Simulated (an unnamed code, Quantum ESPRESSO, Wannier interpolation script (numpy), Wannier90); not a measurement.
# Berry curvature and Hall response of MnPd, part 2 of 3

Wanted: a Wannier model of MnPd with spin–orbit coupling, checked against the run, and its Hall response.

unnamed code; PBE, plane waves, spinors with spin–orbit coupling; Wannier interpolation.

So far. Step 2 (The state with spin–orbit coupling): The run ends ferromagnetic, in the typed pattern.

### Step 4. Interpolation on dense meshes

Level of this step: Wannier interpolation of PBE plane-wave DFT on spinors with spin-orbit coupling, norm-conserving fully relativistic potentials; rigid bands, intrinsic parts; majority spin along the axis (Wannier interpolation script (numpy)).

Now the model is summed over the zone. Several meshes show the convergence; the finer ones use the symmetry of the state to skip equivalent points.

A script picks the subspace from the projections, lowers the spread by a short descent, and takes spin and orbital operators from the orthonormalised projections. Pairs of states closer than 0.02 eV are damped in the spin and orbital sums (the key broadening serves the optics alone). Meshes are rounded to multiples of the Wannier mesh, and the results are averaged over the point group, which imposes its zeros and equalities. The tops of the windows are set anew from the energies on the Wannier mesh. Vectors are given as (σ_yz, σ_zx, σ_xy). The axis is that of the majority spin, which the programs print as a positive magnetization (up less down electrons); the magnetic moment of electrons points against their spin, so papers that count along it give the other sign.

Input file berry.in:

```
seed = w
model = projections
fermi_energy = 17.46899
temperature = 100
threads = 2
electrons = 17
moments = 0.000 0.000 3.740  -0.000 -0.000 0.417
meshes = 20 20 20  40 40 40  60 60 60
reduce_mesh = true
outer_window = 9.13 57.96
frozen_window = 9.13 20.47
subspace_iterations = 15
spread_steps = 150
start = atomic
broadening = 0.1
plane = -0.0 -0.5 -0.5  0 1 0  0 0 1
plane_points = 61
node_window = 0.2
node_mesh = 14
tight_binding_limit = true
bands_file = bands.tsv
path = 0 0 0  0 0.5 0  0.5 0.5 0  0 0 0  0.5 0.5 0.5  0 0.5 0
check_window = 1.5
```

Run with:

```
> python berry.py berry.in
```

Log:

```text
Wannier interpolation of Berry-phase quantities

 bands 86, functions 36, k-points 125 (5 5 5), neighbours 6
 states in the outer window: 63 to 69; frozen: 20 to 24
 subspace: Omega_I = 25.1412 A^2 after 15 iterations; least singular value of the projections 5.07e-02; spread descent 47 steps; share on the trial orbitals 0.9896
 total spread 40.9879 A^2
   n      centre (A)                     spread (A^2)
   1    0.0000    0.0000    0.0000     1.4588
   2    0.0000    0.0000    0.0000     1.4142
   3    0.0000    0.0000    0.0000     1.7460
   4    0.0000    0.0000    0.0000     1.8281
   5    0.0000    0.0000    0.0000     1.7461
   6    0.0000    0.0000    0.0000     1.8284
[...]
sums are averaged over 16 operations of the point group (8 with time reversal)
 Fermi level of the model for 17 electrons at 100 K: 17.3640 eV (-105 meV from the typed one)

 bands on the path within 1.5 eV of the Fermi level: miss against the run's own, r.m.s. 17.4 meV, largest 75 meV (781 levels)
 model ready after 22 s

 anomalous Hall conductivity at the Fermi level (S/cm)
   mesh            T = 0: yz          zx          xy    |  T: yz          zx          xy       seconds   points summed
   20   20   20          0.0         0.0        27.4  |         0.0         0.0       -41.3      12.0      8000
   40   40   40          0.0         0.0      -189.0  |         0.0         0.0      -314.1      14.2      9375
   60   60   60          0.0         0.0        81.6  |         0.0         0.0        50.2      36.5     24500
 mesh 20 20 20: spin Hall z:xy x:yz y:zx     170.1     800.3     973.9; orbital     355.9     449.3     361.2; Nernst   0.000   0.000   0.439
 mesh 40 40 40: spin Hall z:xy x:yz y:zx     105.2     512.1     634.0; orbital     322.9     443.1     409.0; Nernst   0.000   0.000   2.819
 mesh 60 60 60: spin Hall z:xy x:yz y:zx      57.6     794.6     839.7; orbital     216.4     406.3     472.1; Nernst   0.000   0.000   0.051
 without the off-diagonal position elements, mesh 40 40 40, at T:         0.0         0.0      -310.6
 largest part removed by the averaging on the shifted mesh 20 20 20 (noise of model and mesh): ahc 16, shc 253, ohc 258

 at the Fermi level, T = 100 K: states below 16.996, density of states 1.310 /eV a cell
 anomalous Nernst conductivity yz zx xy (A/(m K)):     0.000     0.000     0.051
 plasma energies xx yy zz (eV):    6.990    6.990    6.933
 spin moment of the model (muB):    0.000    0.000    4.465
 orbital moment about the atoms (muB):   0.0000   0.0000   0.0416
 spin Hall conductivity ((hbar/e) S/cm); rows current, columns field
   x         0.0        0.0        0.0
             0.0        0.0      794.6
             0.0     -839.7        0.0
   y         0.0        0.0     -794.6
             0.0        0.0        0.0
           839.7        0.0        0.0
   z         0.0       57.6        0.0
           -57.6        0.0        0.0
             0.0        0.0        0.0
 orbital (atom-centred) Hall conductivity ((hbar/e) S/cm); rows current, columns field
   x         0.0        0.0        0.0
             0.0        0.0      406.3
             0.0     -472.1        0.0
   y         0.0        0.0     -406.3
             0.0        0.0        0.0
           472.1        0.0        0.0
   z         0.0      216.4        0.0
          -216.4        0.0        0.0
             0.0        0.0        0.0
[...]
curvature map on 61 x 61 points: largest |Omega| x y z (A^2)        0.0      209.3      167.3

 touching points of neighbouring bands within 0.2 eV: 37 found (16 s; the search isn't exhaustive)
    k (fractional)              lower band  E-EF (eV)  Chern number
   0.4371  -0.0620   0.0000       18       0.169 line or unresolved
  -0.0620   0.4371   0.0000       18       0.169 line or unresolved
  -0.0941   0.4576  -0.3661       17       0.097 line or unresolved
   0.4576  -0.0941  -0.3661       17       0.097 line or unresolved
   0.0000  -0.4910   0.4267       16      -0.183       -1
  -0.4910   0.0000   0.4267       16      -0.183       -1
  -0.5000   0.0517   0.1856       18      -0.176 line or unresolved
   0.0517  -0.5000   0.1856       18      -0.176 line or unresolved
  -0.2096   0.0255   0.5000       18      -0.195 line or unresolved
   0.0255  -0.2096   0.5000       18      -0.195 line or unresolved
   0.1464   0.0961   0.5000       18      -0.142 line or unresolved
   0.0961   0.1464   0.5000       18      -0.142 line or unresolved
   0.0909   0.4478   0.0000       18       0.085 line or unresolved
   0.4478   0.0909   0.0000       18       0.085 line or unresolved
  -0.4087  -0.4905   0.0000       18       0.045 line or unresolved
  -0.4905  -0.4087   0.0000       18       0.045 line or unresolved
   0.0517   0.5000  -0.1856       18      -0.176 line or unresolved
   0.5000   0.0517  -0.1856       18      -0.176 line or unresolved
  -0.0517   0.5000   0.1856       18      -0.176 line or unresolved
   0.5000  -0.0517   0.1856       18      -0.176 line or unresolved
   0.0558   0.4351   0.0000       18       0.186 line or unresolved
   0.4351   0.0558   0.0000       18       0.186 line or unresolved
   0.0941   0.4576   0.3661       17       0.097 line or unresolved
   0.4576   0.0941   0.3661       17       0.097 line or unresolved
  -0.0634   0.1776  -0.5000       18      -0.164 line or unresolved
   0.1776  -0.0634  -0.5000       18      -0.164 line or unresolved
  -0.4998   0.5000   0.0245       17       0.128 line or unresolved
  -0.1368   0.1060  -0.5000       18      -0.138 line or unresolved
   0.1060  -0.1368  -0.5000       18      -0.138 line or unresolved
   0.2103   0.0245  -0.5000       18      -0.196 line or unresolved
   0.0245   0.2103  -0.5000       18      -0.196 line or unresolved
   0.4576  -0.0941   0.3661       17       0.097 line or unresolved
  -0.0941   0.4576   0.3661       17       0.097 line or unresolved
  -0.5000   0.5000  -0.1350       17       0.101       -1
   0.5000  -0.0517  -0.1856       18      -0.176 line or unresolved
  -0.0517   0.5000  -0.1856       18      -0.176 line or unresolved
   0.5000   0.5000   0.1350       17       0.101       +1

 done after 117 s
```

The job ended after 2 min (2 threads of Arm Neoverse V1, shared host; peak memory 0.58 GiB).

Counting electrons on the dense mesh moves the Fermi energy by -105 meV from the typed one; the mesh and smearing of the self-consistent run and the miss of the model all enter. All sums of the script use the moved value.

The model follows the run's bands within 1.5 eV of the Fermi energy to 17 meV r.m.s. and 75 meV at worst, inside the 50 and 400 meV that were set as limits.

Wannier model against the run's bands. The electronic bands at the labelled points (eV, zero at the Fermi level of the self-consistent run; # counts the bands kept):

```csv
point,#14,#15,#16,#17,#18,#19,#20,#21
Γ,-2.00,-1.11,-1.04,-0.97,1.20,1.20,2.26,2.29
X,-2.38,-2.20,-2.14,-0.97,-0.51,-0.11,0.11,0.91
M,-0.81,-0.72,-0.26,-0.10,0.02,0.19,0.37,1.53
Γ,-2.00,-1.11,-1.04,-0.97,1.20,1.20,2.26,2.29
R,-1.37,-1.37,-0.92,-0.87,-0.82,2.53,2.53,6.70
X,-2.38,-2.20,-2.14,-0.97,-0.51,-0.11,0.11,0.91
```

The same for DFT:

```csv
point,#14,#15,#16,#17,#18,#19,#20,#21
Γ,-2.00,-1.11,-1.04,-0.97,1.20,1.20,2.26,2.29
X,-2.38,-2.20,-2.14,-1.00,-0.53,-0.13,0.11,0.91
M,-0.82,-0.72,-0.31,-0.16,0.00,0.12,0.29,1.53
Γ,-2.00,-1.11,-1.04,-0.97,1.20,1.20,2.26,2.29
R,-1.36,-1.35,-0.93,-0.89,-0.83,2.56,2.56,6.62
X,-2.38,-2.20,-2.14,-1.00,-0.53,-0.13,0.11,0.91
```

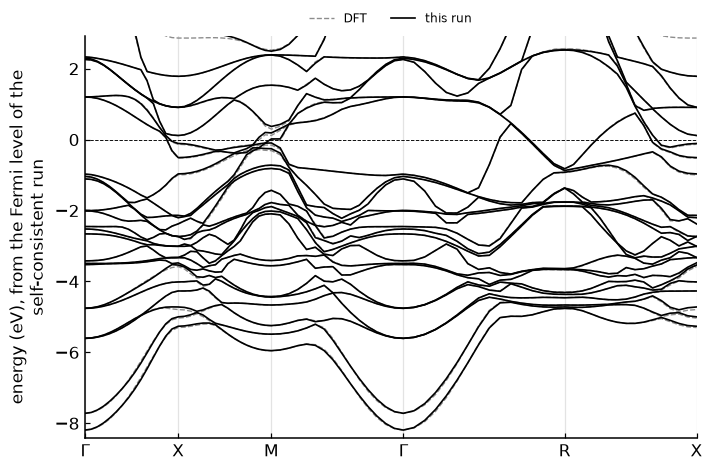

Electronic bands along the path; dashed: DFT.

On the meshes from coarse to fine the Hall conductivity along the spin axis at 100 K reads -41, -314 and 50 S/cm. The last step changes it by about 725 %, so the sum is not converged.

On the meshes from coarse to fine the spin Hall component z:xy at 100 K reads 170, 105 and 58 (hbar/e) S/cm. The last step changes it by about 83 %, so the sum is not converged.

T = 100 K, mesh [60, 60, 60]. The anomalous Hall conductivity, xy by shift of the Fermi energy, zero at the neutral filling:

```csv
shift of the Fermi energy (eV),"anomalous Hall conductivity, xy (S/cm)"
-1.50,-348
-1.25,-605
-1.00,-413
-0.75,-184
-0.50,-530
-0.25,-209
0.00,50.2
0.25,-121
0.50,-683
0.75,-156
1.00,-834
1.25,-56.5
1.50,-412
```

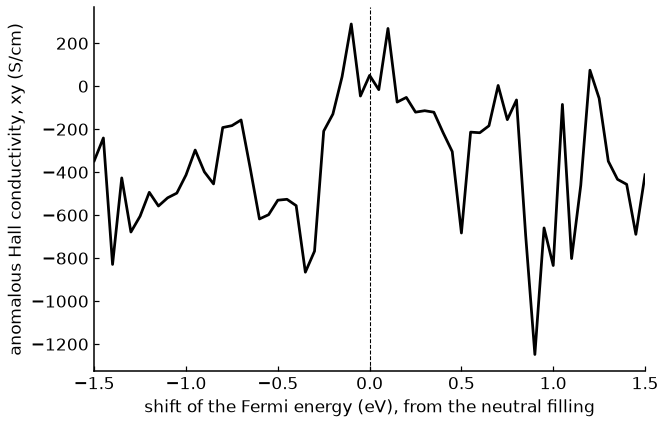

Anomalous Hall conductivity, xy against shift of the Fermi energy.

T = 100 K, mesh [60, 60, 60]. Table of spin Hall conductivity, z:xy by shift of the Fermi energy, zero at the neutral filling:

```csv
shift of the Fermi energy (eV),"spin Hall conductivity, z:xy ((hbar/e) S/cm)"
-1.50,432
-1.25,642
-1.00,525
-0.75,238
-0.50,-35.3
-0.25,44.9
0.00,57.6
0.25,103
0.50,58.2
0.75,36.9
1.00,-221
1.25,110
1.50,-104
```

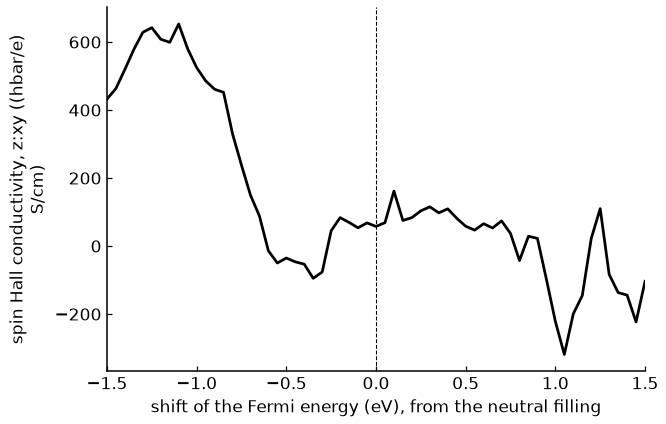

Spin Hall conductivity, z:xy, plotted against shift of the Fermi energy.

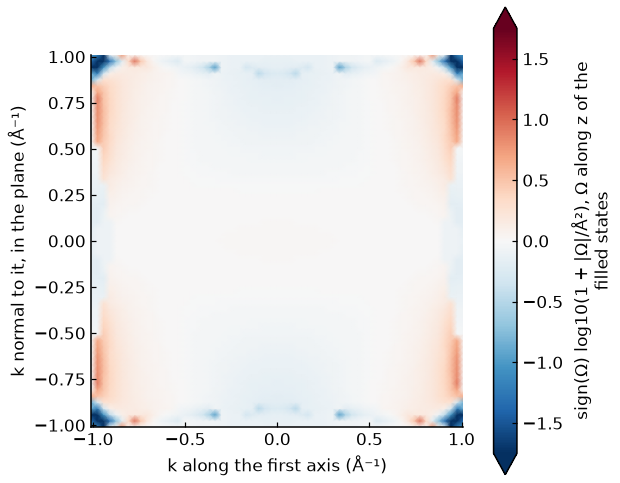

Sign(Ω) log10(1 + |Ω|/Å²), Ω along z of the filled states over k along [0.0, 1.0, 0.0] and k along [0.0, 0.0, 1.0].

Touching points found near the Fermi energy:

```csv
k1,k2,k3,lower band of the model,E - EF (eV),Chern number (0: line or unresolved)
0.4371,-0.062,0,18,0.169,0
-0.062,0.4371,0,18,0.169,0
-0.0941,0.4576,-0.3661,17,0.097,0
0.4576,-0.0941,-0.3661,17,0.097,0
0,-0.491,0.4267,16,-0.183,-1
-0.491,0,0.4267,16,-0.183,-1
-0.5,0.0517,0.1856,18,-0.176,0
0.0517,-0.5,0.1856,18,-0.176,0
-0.2096,0.0255,0.5,18,-0.195,0
0.0255,-0.2096,0.5,18,-0.195,0
0.1464,0.0961,0.5,18,-0.142,0
0.0961,0.1464,0.5,18,-0.142,0
0.0909,0.4478,0,18,0.085,0
0.4478,0.0909,0,18,0.085,0
-0.4087,-0.4905,0,18,0.045,0
-0.4905,-0.4087,0,18,0.045,0
0.0517,0.5,-0.1856,18,-0.176,0
0.5,0.0517,-0.1856,18,-0.176,0
-0.0517,0.5,0.1856,18,-0.176,0
0.5,-0.0517,0.1856,18,-0.176,0
0.0558,0.4351,0,18,0.186,0
0.4351,0.0558,0,18,0.186,0
0.0941,0.4576,0.3661,17,0.097,0
0.4576,0.0941,0.3661,17,0.097,0
-0.0634,0.1776,-0.5,18,-0.164,0
0.1776,-0.0634,-0.5,18,-0.164,0
-0.4998,0.5,0.0245,17,0.128,0
-0.1368,0.106,-0.5,18,-0.138,0
0.106,-0.1368,-0.5,18,-0.138,0
0.2103,0.0245,-0.5,18,-0.196,0
0.0245,0.2103,-0.5,18,-0.196,0
0.4576,-0.0941,0.3661,17,0.097,0
-0.0941,0.4576,0.3661,17,0.097,0
-0.5,0.5,-0.135,17,0.101,-1
0.5,-0.0517,-0.1856,18,-0.176,0
-0.0517,0.5,-0.1856,18,-0.176,0
0.5,0.5,0.135,17,0.101,1
```

Lorentzian half width 0.1 eV; sound only where both levels lie in the frozen window. Interband conductivity against photon energy:

```csv
photon energy (eV),Re xx = Re yy (S/cm),Re zz (S/cm),Re xy (S/cm),Im xy (S/cm)
0.000,4648,5135,28,0
0.500,2105,2166,-53,25
1.000,1403,1427,-105,-34
1.500,1852,1877,-73,-101
2.000,2433,2446,19,-145
2.500,2789,2813,101,-94
3.000,3395,3400,171,23
3.500,5589,5536,176,166
4.000,7353,7457,-211,356
4.500,5793,5807,-276,-101
5.000,4627,4625,-173,-298
5.500,3541,3529,51,-198
6.000,2650,2664,102,-93
```

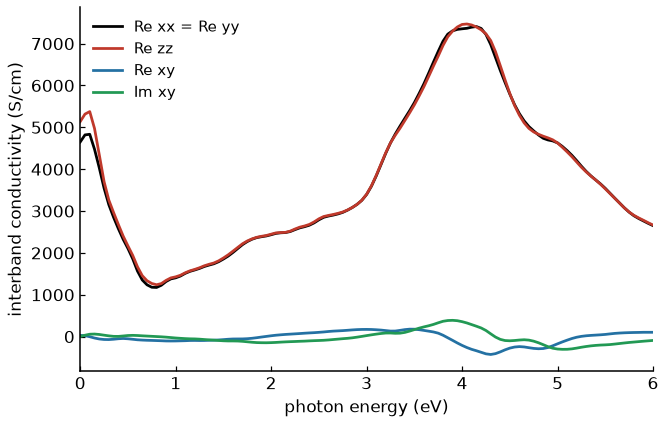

Interband conductivity, plotted against photon energy.

### Step 5. The same on the program's own minimised functions

The Hall conductivity doesn't hang on the choice of functions if both span the same states, so a second set is a check.

Input file berry.in:

```
seed = w
model = tb_file
fermi_energy = 17.46899
temperature = 100
threads = 2
electrons = 17
moments = 0.000 0.000 3.740  -0.000 -0.000 0.417
meshes = 20 20 20  40 40 40
all_quantities = false
reduce_mesh = true
bands_file = bands.tsv
path = 0 0 0  0 0.5 0  0.5 0.5 0  0 0 0  0.5 0.5 0.5  0 0.5 0
check_window = 1.5
```

Run with:

```
> python berry.py berry.in
```

Log:

```text
Wannier interpolation of Berry-phase quantities

 model read from w_tb: 36 functions, 307 lattice vectors, mesh 5 5 5
 total spread 30.7727 A^2
   n      centre (A)                     spread (A^2)
   1   -0.6438    0.0000    0.0000     0.9384
   2   -0.6895    0.0000    0.0000     0.9692
   3    0.0000    0.0000    0.6439     0.9384
   4    0.0000    0.0000    0.6895     0.9692
   5    0.6438    0.0000    0.0000     0.9384
   6    0.6895    0.0000    0.0000     0.9692
[...]
sums are averaged over 16 operations of the point group (8 with time reversal)
 Fermi level of the model for 17 electrons at 100 K: 17.3442 eV (-125 meV from the typed one)

 bands on the path within 1.5 eV of the Fermi level: miss against the run's own, r.m.s. 17.2 meV, largest 79 meV (785 levels)
 model ready after 3 s

 anomalous Hall conductivity at the Fermi level (S/cm)
   mesh            T = 0: yz          zx          xy    |  T: yz          zx          xy       seconds   points summed
   20   20   20          0.0         0.0       -56.2  |         0.0         0.0       -33.5       4.6      8000
   40   40   40          0.0         0.0        18.9  |         0.0         0.0      -643.0       5.4      9375
 largest part removed by the averaging on the shifted mesh 20 20 20 (noise of model and mesh): ahc 51

 at the Fermi level, T = 100 K: states below 17.002, density of states 1.604 /eV a cell
 anomalous Nernst conductivity yz zx xy (A/(m K)):     0.000     0.000    -4.858

[...]
done after 13 s
```

Wall time 14 s (2 threads); peak memory 0.42 GiB.

Read from the output:

| Item | Value |
| --- | --- |
| miss along the path near the Fermi energy, r.m.s. | 0.01716 eV |
| total spread | 30.77 Å² |

On the same mesh the Hall value goes from -314 to -643 S/cm, a change of 105 %, on a mesh that isn't converged, so noise and choice aren't told apart. The Nernst value goes from 2.8 to -4.9 A/(m K).

(Continued in part 3 of 3.)

[Logs and program files are shortened in this print: banners, set-up blocks, solver, clock and traceback lines can be left out without a mark of their own.]

[Logs are printed without paths, hosts, clocks, repeated set-up lines and the standing remarks that a program may print on its own settings, such as how far it seeks lower states.]

[Hosts, paths, dates, database ids (printed as entryN), source tags and the programs' standing remarks are cut or masked in the printed files.]

[Where a cell is said to come from a database of computed structures, the database is the Materials Project.]

[Lattice constants of own cells that a recipe calls measured were typed without a cited source.]

[This study's Quantum ESPRESSO runs used version 7.5.]
